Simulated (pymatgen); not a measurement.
# X-ray and neutron powder patterns of Bi₂O₃

Bi₂O₃ in the monoclinic space group Pm, with a = 4.218 Å, b = 3.666 Å, c = 5.579 Å and β = 95.9° (computed by DFT). Both patterns were computed from this one structure by kinematic theory, for Co Kα radiation (1.7903 Å) and neutrons of 1.622 Å (nuclear scattering alone). The axis Q = 4π sin θ/λ doesn’t depend on the wavelength, so lines of the same planes stand at the same place.

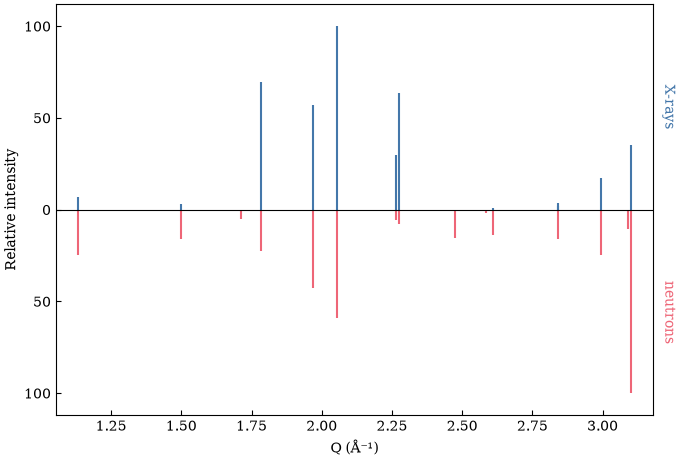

In the range that both cover, (011) (d = 3.059 Å) is the strongest line with X-rays and (112̄) (d = 2.026 Å) with neutrons. (112̄) goes from 35 % with X-rays to 100 % with neutrons. (110) goes from 64 % with X-rays to 8 % with neutrons. X-rays scatter from electrons, so Bi with 83 of them outweighs O with 8, and the atoms' scattering falls off towards high Q. Neutrons scatter from nuclei, without such a fall-off, and with scattering lengths that have nothing to do with the number of electrons: 8.5 fm for Bi and 5.8 fm for O. The X-ray pattern was computed with B factors of 1.1 to 1.7 Å², the neutron pattern with B factors of 0.5 to 1.0 Å². Both patterns are scaled to their strongest line in the range shown; lines under about 2 % are missing. Whether Bi₂O₃ takes this structure at room conditions isn't tested here.

Measured cost of the runs behind these results (pymatgen, Bi2O3), all on 1 thread of Arm Neoverse V2, shared host:

| run | wall time |
| --- | --- |
| X-ray powder pattern | 1.2 s |
| neutron powder pattern | 1.2 s |
